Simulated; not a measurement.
Ge: field-gradient calculation

System: Ge (P4₃2₁2, 12 atoms in the cell).
Method: DFT PBEsol, scalar-relativistic, plane waves, PAW, no spin polarisation.

The structure derives from an entry of the Crystallography Open Database. It belongs to a series of runs on one base structure; here: field gradients and polarisation. Figures and captions count atoms from 1; the log counts them from 0 in places.

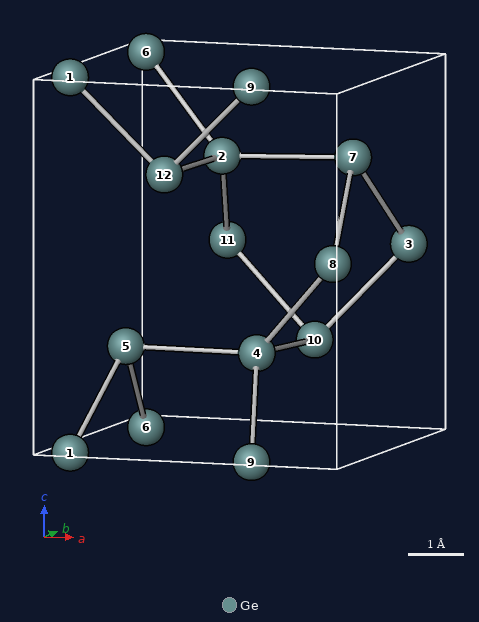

*The structure (ball-and-stick view of the cell of the calculation, seen slightly off an axis; atoms are numbered from 1 in the order of the input). An atom can appear more than once, as a periodic image.*

Near neighbours in the periodic cell (some may lie outside the picture): Ge has 4 Ge at 2.48 to 2.51 Å.

Input:
```yaml
crystal:
  lattice:
    - [5.9262002494, 0.0, 0.0]
    - [0.0, 5.9262002494, 0.0]
    - [0.0, 0.0, 6.966250915]
  atoms:
    - { symbol: Ge, position: [0.0888774017, 0.0888774017, 0.0] }
    - { symbol: Ge, position: [0.4111225983, 0.5888774017, 0.75] }
    - { symbol: Ge, position: [0.9111225983, 0.9111225983, 0.5] }
    - { symbol: Ge, position: [0.5888774017, 0.4111225983, 0.25] }
    - { symbol: Ge, position: [0.1719125246, 0.3695971255, 0.2570490725] }
    - { symbol: Ge, position: [0.1304028745, 0.6719125246, 1.0070490725] }
    - { symbol: Ge, position: [0.8280874754, 0.6304028745, 0.7570490725] }
    - { symbol: Ge, position: [0.8695971255, 0.3280874754, 0.5070490725] }
    - { symbol: Ge, position: [0.6719125246, 0.1304028745, -0.0070490725] }
    - { symbol: Ge, position: [0.6304028745, 0.8280874754, 0.2429509275] }
    - { symbol: Ge, position: [0.3280874754, 0.8695971255, 0.4929509275] }
    - { symbol: Ge, position: [0.3695971255, 0.1719125246, 0.7429509275] }
basis:
  ecutwfc: 420
kpoints:
  mp_grid: { grid: [6, 6, 6] }
hamiltonian:
  xc: pbesol
scf:
  occupations: { method: fixed }
output:
  forces: true
  stress: true
  eigenvalues: true
  efg: {}
  polarization: {}
checkpoint:
  read: start.run
  write: ck
  compress: false
  write_wavefunctions: false
  write_every: 100000
```

Launch command:
```bash
dft run input.yaml --threads 4 --pin off --max-ram 12288MiB --backend cpu --events-out ev --progress --plain --runs-dir out
```

Output:
```
Engine: dft, x86_64-unknown-linux-gnu
Pseudopotentials: kind: paw
Pseudopotential: Ge, paw, valence charge 14, recommended cutoff 420 eV (normal), Ge.paw
Functional definition: PBEsol
  exchange = pbesol_x
  correlation = pbesol_c
Crystal: 12 atoms, lattice volume = 244.654 Å³
Basis set: ecut = 420 eV, 4751 PW (Γ), exchange–correlation on 80×80×96 points (8 copies of the dense FFT grid, shifted against one another)
Bands: 101, of which v1, the nominal top of the filled ones, is band 84 counted from 1 (83 counted from 0)
Symmetry: 8 space group operations
Space group: P43212 (ITA 96), of the structure as read, at distance tolerance 6.3e-5 Å
k-points: 40 of 216 (time reversal used)
Non-local potential: Ge, projectors of the file, l = 0: 2, l = 1: 2, l = 2: 3, l = 3: 1
PAW form: soft (Blöchl's): semilocal exchange-correlation on the pseudo side does not see the compensation charge
PAW frozen core: Ge, regenerated for the run's functional, and the local potential with it (the file was generated under x = pbe(κ = 0.804, μ = 0.2195149727645171), c = pbe(β = 0.06672455060314922))
PAW one-centre angular grid: Ge, 590 points (default); XC on 64 Gauss nodes
Initial density: read from a saved state, or passed on in memory by an earlier SCF of this step, an earlier step, the calling program or the single point that the run made first
Initial wavefunctions: pseudopotential atomic-orbital guess
Functional: x = pbesol(κ = 0.804, μ = 0.12345679012345678), c = pbesol(β = 0.046)
iter 1 solved again at ethr=1.01e-7 eV; its pass at ethr=3.10e-3 eV (dr2=1.70e-4 eV) is discarded
SCF iter   1: F=—  HF=-51040.646222 eV  |F-HF|=—  |Δ(HF+E_count)|=         —  Δρ=7.44e-7  dr2=6.08e-10  ethr=1.01e-7  ⟨swp⟩=2.0  Hψ=20215  notcnv=0  defer=597
eigensolver tolerance schedule: the retry pair's looser diagonalisation over-reported the residual by 279755.18 of it (diagonalisation noise at an unbounded share of the residual, at the tolerance the schedule requests for it); recorded, not acted on — ethr = c·dr2/N_el stays at c = 1.0e-1
preconditioner: auto → Resta (q_TF=auto, 2.563 Å⁻¹)  ε∞=2.9  [insulator: Δε(μ)=0.451 eV  Ē_g=22.353 eV  n_scr=80 (ndim 8)  ℏωp=30.8 eV  f_vac=0.000  ε∞_Penn≈2.9]
SCF iter   2: F=—  HF=-51040.646220 eV  |F-HF|=—  |Δ(HF+E_count)|=   1.99e-6  Δρ=4.87e-7  dr2=2.63e-10  ethr=1.00e-12  ⟨swp⟩=9.7  Hψ=18344  notcnv=0
SCF iter   3: F=-51040.646220 eV  HF=-51040.646220 eV  |F-HF|=2.47e-10  |Δ(HF+E_count)|=  2.69e-10  Δρ=2.66e-7  dr2=7.95e-11  ethr=1.00e-12  ⟨swp⟩=1.0  Hψ=10197  notcnv=0
SCF 1 converged in 3 iterations: F = -51040.646220 eV  dr2 = 7.95e-11
  greatest PAW one-centre occupation: 0.998 electrons in one spin orbital (limit 2), on the Ge atom at site 4 (counted from 0), in its partial waves of l = 2
NSCF: frozen V_eff on 43 k-points
NSCF: frozen V_eff on 44 k-points
NSCF: frozen V_eff on 27 k-points
NSCF: frozen V_eff on 9 k-points
NSCF: frozen V_eff on 2 k-points
SCF converged after 3 iterations
Free energy (F): -51040.646220 eV
Harris-Foulkes:  -51040.646220 eV  (|F-HF|=2.47e-10)
Internal energy: -51040.646220 eV  (E = F + TS)
E sigma→0 (E₀):  -51040.646220 eV
Fermi energy:    9.219680 eV
--- Per-component energies (eV) ---
  E_band       = -1591.525525
  E_kinetic    = 1336.436574
  E_local      = -27715.118182  (includes V_loc(G=0)·N_el)
  E_nonlocal   = 5033.167242
  E_hartree    = 12137.404101
  E_xc         = -900.699914
  E_vxc        = -777.945378  (∫ρ·V_xc dr)
  E_paw        = -23740.475173  (= ΣΔE_a)
  E_vpaw       = -3742.876399  (= ΣTr[D̂ρ^β])
  E_aug_tail   = 0.003758  (compensation charges beyond the density's cutoff)
  E_ewald      = -17202.379861
  E_core_change = 11.015235  (= ΣΔE_core)
  E_smearing   = -0.000000  (= −TS)
  E_closure    = 0.000000  (closes the sum)
  Σ components = -51040.646220   (vs F -51040.646220, Δ=0.00e0)
--- Forces (eV/Å), atoms counted from 1 ---
  atom   1  Ge     0.00080907     0.00080907     0.00000000
  atom   2  Ge    -0.00080907     0.00080907     0.00000000
  atom   3  Ge    -0.00080907    -0.00080907    -0.00000000
  atom   4  Ge     0.00080907    -0.00080907    -0.00000000
  atom   5  Ge    -0.00009215     0.00027531     0.00055403
  atom   6  Ge    -0.00027531    -0.00009215     0.00055403
  atom   7  Ge     0.00009215    -0.00027531     0.00055403
  atom   8  Ge     0.00027531     0.00009215     0.00055403
  atom   9  Ge    -0.00009215    -0.00027531    -0.00055403
  atom  10  Ge    -0.00027531     0.00009215    -0.00055403
  atom  11  Ge     0.00009215     0.00027531    -0.00055403
  atom  12  Ge     0.00027531    -0.00009215    -0.00055403
  max |Σ_I F_I| component: 4.16e-17 eV/Å
--- Stress (GPa, compression-positive) ---
        0.003244       0.000000       0.000000
        0.000000       0.003244       0.000000
        0.000000       0.000000       0.006315
  P = ⅓ Tr σ = 0.0043 GPa (0.043 kbar)
--- PAW observables at the nuclei: V_zz in 10²¹ V/m², potentials from the cell's mean, atoms counted from 1 ---
  atom   1  Ge V_zz =    +4.533456   η = 0.7371   by run symmetry: allowed
            electrostatic potential = -4322.836644 V   contact ρ = none
  atom   2  Ge V_zz =    +4.533456   η = 0.7371   by run symmetry: allowed
            electrostatic potential = -4322.836644 V   contact ρ = none
  atom   3  Ge V_zz =    +4.533456   η = 0.7371   by run symmetry: allowed
            electrostatic potential = -4322.836644 V   contact ρ = none
  atom   4  Ge V_zz =    +4.533456   η = 0.7371   by run symmetry: allowed
            electrostatic potential = -4322.836644 V   contact ρ = none
  atom   5  Ge V_zz =    +5.613120   η = 0.8003   by run symmetry: allowed
            electrostatic potential = -4322.807659 V   contact ρ = none
  atom   6  Ge V_zz =    +5.613120   η = 0.8003   by run symmetry: allowed
            electrostatic potential = -4322.807659 V   contact ρ = none
  atom   7  Ge V_zz =    +5.613120   η = 0.8003   by run symmetry: allowed
            electrostatic potential = -4322.807659 V   contact ρ = none
  atom   8  Ge V_zz =    +5.613120   η = 0.8003   by run symmetry: allowed
            electrostatic potential = -4322.807659 V   contact ρ = none
  atom   9  Ge V_zz =    +5.613120   η = 0.8003   by run symmetry: allowed
            electrostatic potential = -4322.807659 V   contact ρ = none
  atom  10  Ge V_zz =    +5.613120   η = 0.8003   by run symmetry: allowed
            electrostatic potential = -4322.807659 V   contact ρ = none
  atom  11  Ge V_zz =    +5.613120   η = 0.8003   by run symmetry: allowed
            electrostatic potential = -4322.807659 V   contact ρ = none
  atom  12  Ge V_zz =    +5.613120   η = 0.8003   by run symmetry: allowed
            electrostatic potential = -4322.807659 V   contact ρ = none
--- Band table (eV; the first three rows and the last of 40) ---
  k-point 0: bands = ["-15.1279", "-15.1001", "-15.1001", "-15.0819", "-15.0819", "-15.0814", "-15.0767", "-15.0610", "-15.0604", "-15.0604", "-15.0563", "-15.0530", "-15.0516", "-15.0258", "-15.0139", "-15.0117", "-15.0117", "-14.9886", "-14.9851", "-14.9851", "-14.9788", "-14.9788", "-14.9754", "-14.9748", "-14.9529", "-14.9478", "-14.9477", "-14.9477", "-14.9401", "-14.9229", "-14.9229", "-14.9145", "-14.9098", "-14.9003", "-14.9003", "-14.8909", "-14.8872", "-14.8872", "-14.8840", "-14.8821", "-14.8813", "-14.8572", "-14.8572", "-14.8557", "-14.8358", "-14.8358", "-14.8252", "-14.8252", "-14.8181", "-14.8129", "-14.8079", "-14.7951", "-14.7889", "-14.7889", "-14.7857", "-14.7822", "-14.7774", "-14.7457", "-14.7457", "-14.7313", "-3.3478", "-0.8543", "-0.8543", "0.0160", "0.5558", "0.5558", "0.6469", "2.8848", "3.3737", "3.3737", "3.4994", "3.9081", "5.2649", "5.5348", "5.5348", "5.7921", "6.0630", "6.3350", "6.3350", "7.4756", "8.1623", "8.2155", "8.2155", "8.9964", "10.6119", "10.8630", "10.8630", "11.7022", "12.4763", "12.8383", "12.9674", "13.4920", "13.4920", "13.5400", "14.0436", "14.0436", "15.2572", "15.2693", "15.7182", "15.7182", "15.8499"]
  k-point 1: bands = ["-15.1278", "-15.1096", "-15.0909", "-15.0814", "-15.0808", "-15.0806", "-15.0767", "-15.0641", "-15.0625", "-15.0607", "-15.0586", "-15.0580", "-15.0400", "-15.0227", "-15.0125", "-15.0108", "-15.0099", "-14.9919", "-14.9882", "-14.9850", "-14.9769", "-14.9768", "-14.9758", "-14.9749", "-14.9565", "-14.9557", "-14.9462", "-14.9449", "-14.9361", "-14.9285", "-14.9185", "-14.9184", "-14.9115", "-14.9017", "-14.8951", "-14.8945", "-14.8889", "-14.8874", "-14.8826", "-14.8825", "-14.8755", "-14.8602", "-14.8556", "-14.8535", "-14.8411", "-14.8289", "-14.8270", "-14.8217", "-14.8199", "-14.8145", "-14.8104", "-14.7965", "-14.7900", "-14.7897", "-14.7863", "-14.7774", "-14.7755", "-14.7500", "-14.7420", "-14.7320", "-3.2715", "-1.5381", "-0.2070", "0.0334", "0.3338", "0.6795", "0.9356", "2.5450", "3.0107", "3.6045", "3.6882", "3.8509", "4.9117", "5.0720", "6.0567", "6.0963", "6.4346", "6.4555", "6.7020", "7.2804", "7.8837", "8.1317", "8.3214", "8.5720", "10.9939", "11.0450", "11.2189", "11.9459", "12.0545", "12.1298", "12.3353", "12.5340", "13.3989", "13.4355", "14.8110", "15.0085", "15.0204", "15.2926", "15.5459", "15.8879", "16.0107"]
  k-point 2: bands = ["-15.1267", "-15.1179", "-15.0835", "-15.0792", "-15.0792", "-15.0789", "-15.0771", "-15.0690", "-15.0662", "-15.0626", "-15.0616", "-15.0590", "-15.0253", "-15.0171", "-15.0103", "-15.0092", "-15.0044", "-14.9976", "-14.9952", "-14.9881", "-14.9814", "-14.9742", "-14.9733", "-14.9703", "-14.9625", "-14.9573", "-14.9512", "-14.9411", "-14.9342", "-14.9307", "-14.9268", "-14.9149", "-14.9118", "-14.9060", "-14.8975", "-14.8943", "-14.8884", "-14.8842", "-14.8839", "-14.8804", "-14.8682", "-14.8620", "-14.8553", "-14.8534", "-14.8378", "-14.8270", "-14.8247", "-14.8243", "-14.8188", "-14.8157", "-14.8155", "-14.8024", "-14.7898", "-14.7897", "-14.7829", "-14.7778", "-14.7676", "-14.7549", "-14.7388", "-14.7338", "-3.0439", "-2.1602", "0.0784", "0.2128", "0.3098", "0.7348", "1.3909", "2.0315", "2.8427", "3.4998", "3.7468", "3.7819", "4.6512", "4.8570", "6.1512", "6.4933", "6.9714", "7.0483", "7.0944", "7.2502", "7.6659", "8.0612", "8.2217", "8.3623", "10.5275", "10.7845", "11.2130", "11.2675", "11.7927", "11.9341", "12.2658", "12.7711", "13.3290", "14.2886", "14.3138", "14.7230", "14.9247", "15.1719", "15.2782", "15.4648", "15.6905"]
  k-point 39: bands = ["-15.1066", "-15.1066", "-15.1066", "-15.1066", "-15.0731", "-15.0731", "-15.0731", "-15.0731", "-15.0410", "-15.0410", "-15.0410", "-15.0410", "-15.0218", "-15.0218", "-15.0218", "-15.0218", "-14.9923", "-14.9923", "-14.9923", "-14.9923", "-14.9748", "-14.9748", "-14.9748", "-14.9748", "-14.9569", "-14.9569", "-14.9569", "-14.9569", "-14.9250", "-14.9250", "-14.9250", "-14.9250", "-14.8981", "-14.8981", "-14.8981", "-14.8981", "-14.8730", "-14.8730", "-14.8730", "-14.8730", "-14.8585", "-14.8585", "-14.8585", "-14.8585", "-14.8405", "-14.8405", "-14.8405", "-14.8405", "-14.8119", "-14.8119", "-14.8119", "-14.8119", "-14.7936", "-14.7936", "-14.7936", "-14.7936", "-14.7618", "-14.7618", "-14.7618", "-14.7618", "-1.1711", "-1.1711", "-1.1711", "-1.1711", "-0.1474", "-0.1474", "-0.1474", "-0.1474", "4.6770", "4.6770", "4.6770", "4.6770", "6.4726", "6.4726", "6.4726", "6.4726", "7.7975", "7.7975", "7.7975", "7.7975", "8.1995", "8.1995", "8.1995", "8.1995", "10.3940", "10.3940", "10.3940", "10.3940", "11.1331", "11.1331", "11.1331", "11.1331", "13.2897", "13.2897", "13.2897", "13.2897", "14.6063", "14.6063", "14.6063", "14.6063", "15.5563"]
--- Formal polarisation (Berry phase): one branch of a lattice of values; only differences between neighbouring runs are physical ---
  axis  mesh            electronic          ionic      p = total  spread (rad)  least overlap  resolved gap  δp at fixed H ≤   (phases in cycles; p mod 2; gap in eV; gap and δp judge the states as solved, not the mesh's step, its correction or the SCF's stop)
  b1    6×6×6          -0.00000000    84.00000000    84.00000000      0.373692         0.6272        0.4514           2.5e-5
  b2    6×6×6           0.00000000    84.00000000    84.00000000      0.373692         0.6272        0.4514           2.5e-5
  b3    6×6×6           1.00000000    77.00000000    78.00000000      0.184796         0.8179        0.4514           1.4e-5
  quantum along a1:   0.04844562 e/Å² =    77.618448 µC/cm²
  quantum along a2:   0.04844562 e/Å² =    77.618448 µC/cm²
  quantum along a3:   0.05694785 e/Å² =    91.240518 µC/cm²
  P = (  2.03471624,   2.03471624,   2.22096624) e/Å² = ( 3259.974810,  3259.974810,  3558.380221) µC/cm²  (mod the quanta)
```

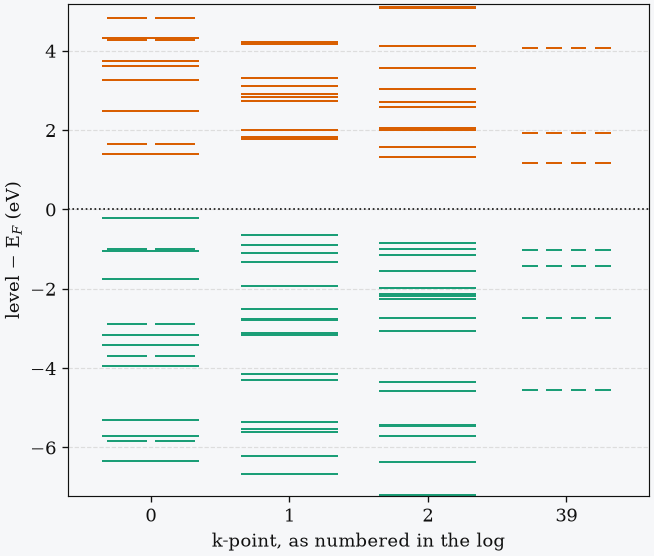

*Kohn–Sham levels near the Fermi level (dotted) at the few k-points that the log prints; levels within 0.02 eV of each other stand side by side.*

Among these points the highest filled and lowest empty levels are 1.40 eV apart; the gap on the full mesh, 0.45 eV, has an edge at a point that isn't printed.

Results in brief:

| quantity | value |
| --- | --- |
| outcome | converged |
| space group (tolerance 0.01 Å) | P4₃2₁2 (96) |
| electrons treated | 168 |
| free energy | −51040.6462 eV |
| Fermi energy | 9.220 eV |
| gap on the k-point mesh | 0.45 eV |
| pressure | 0.00 GPa |
| field gradient V_zz (10²¹ V/m²) | Ge 4.53, Ge 4.53, Ge 4.53, Ge 4.53, Ge 5.61, Ge 5.61, Ge 5.61, Ge 5.61 (the first 8 of 12 sites) |
| largest force (length of the vector) | 0.001 eV/Å |
| hardware | 4 threads of Intel Xeon (Granite Rapids), 32 GiB of memory available, shared host |
| wall time | 56 s (CPU time 3.6 min) |
| peak memory | 2.3 GiB |
